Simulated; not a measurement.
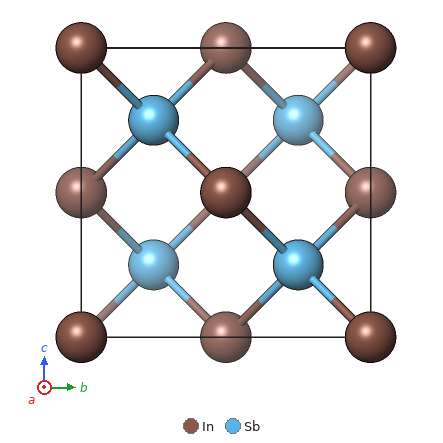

An orthographic ball-and-stick view of the structure, along the a axis. Lines trace the edges of the conventional unit cell.

Lattice: a = 6.605 Å, b = 6.605 Å, c = 6.605 Å, α = 90.00°, β = 90.00°, γ = 90.00°.

Bonds shown: In–Sb up to 3.60 Å (cut-off distances).

The composition is InSb.

**Which Bravais lattice does it have?**

Face-centred cubic.

**To which atoms is each Sb bonded?**

Four In in a tetrahedral arrangement at about 2.9 Å.

**What is the topology of the bonding, in broad terms?**

The bonds build a three-dimensional framework.

It goes back to a structure as deposited in the Crystallography Open Database. The cell was then strained or its atoms displaced on purpose. The atoms were relaxed in a fixed cell with DFT, PBE, plane-wave PAW, scalar-relativistic, frozen cores.

The run behind this (2 atoms in its input) needed 30 s of wall time on one thread of Intel Xeon at 2.5 GHz (Skylake/Cascade Lake), with a peak memory of 0.46 GiB. The host was shared, so the time is rough. The program was a development build.
